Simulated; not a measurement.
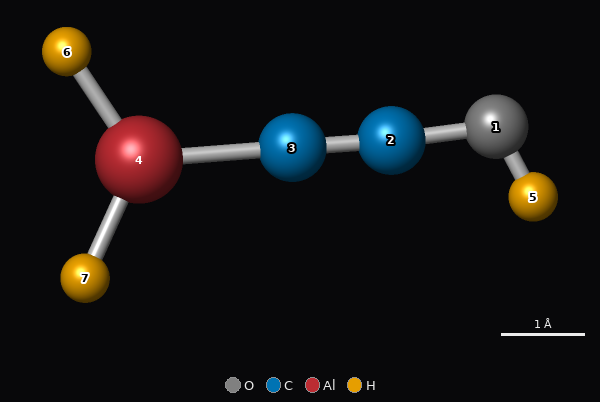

Fig. 1: The input geometry (ball-and-stick view, seen on its broad side; atoms are numbered from 1 in the order of the input). Sticks mark near contacts.

Single-point calculation, with input and output: C$_{2}$H$_{3}$AlO

- system: C$_{2}$H$_{3}$AlO
- method: RKS PBE-D4/def2-TZVPP

The geometry comes from this level: PBE0-D4/def2-TZVP.

The input:
```yaml
crystal:
  periodic: [false, false, false]
  atoms:
    - {symbol: O, position_ang: [-2.239465, -0.096301, 0.239486]}
    - {symbol: C, position_ang: [-0.965649, 0.059803, 0.074409]}
    - {symbol: C, position_ang: [0.237492, 0.212776, -0.009732]}
    - {symbol: Al, position_ang: [2.100487, 0.448381, -0.152391]}
    - {symbol: H, position_ang: [-2.679632, -0.219718, -0.611021]}
    - {symbol: H, position_ang: [2.961685, 0.661605, 1.157640]}
    - {symbol: H, position_ang: [2.771455, 0.428392, -1.586247]}
basis:
  gaussian: {orbitals: def2-TZVPP}
hamiltonian: {xc: pbe, dispersion: d4}
```

Run as:
```bash
dft run in.yaml --threads 2 --pin off --events-out ev --progress --plain --max-ram 4352MiB
```

The program's output:
```
Functional definition: PBE
  name "PBE"
  cite "Perdew, Burke & Ernzerhof, Phys. Rev. Lett. 77, 3865 (1996) doi:10.1103/PhysRevLett.77.3865"
  parent pbe
  parameter kappa = 0.804
  parameter beta = 0.06672455060314922
  exchange = pbe_x(kappa = kappa, mu = beta*pi^2/3)
  correlation = pbe_c(beta = beta)
957 factors; their error is unknown
mean field evaluation 1: about -10747.7366 eV, gradient 6.7e1 eV
mean field evaluation 2: about -10717.0644 eV, gradient 1.1e2 eV
mean field evaluation 4: about -10755.8759 eV, gradient 2.7e1 eV
mean field evaluation 8: about -10757.7069 eV, gradient 1.3e-1 eV
mean field evaluation 16: about -10757.6961 eV, gradient 2.9e-4 eV
mean field -10757.69609065 eV, -395.3380395032 hartree, gradient 5.0e-5 eV, S^2 0.000000; 0 other end points of the search recorded, 0 dependent functions left out
reference -10757.69613477 eV, -395.3380411244 hartree; 18, 18 occupied and 159, 159 virtual orbitals, 957 factors
Total energy: -10757.80268096 eV, -395.3419566246 hartree
```

Key numbers:

```csv
quantity,value
outcome,converged
total energy,−10757.8027 eV
mean-field energy,−10757.6961 eV
dispersion energy,−0.1065 eV
SCF solution under orbital rotations,stable
hardware,"2 threads of Intel Xeon, 11 GiB of memory available, shared host"
wall time,1.1 s (CPU time 2 s)
peak memory,0.19 GiB
```
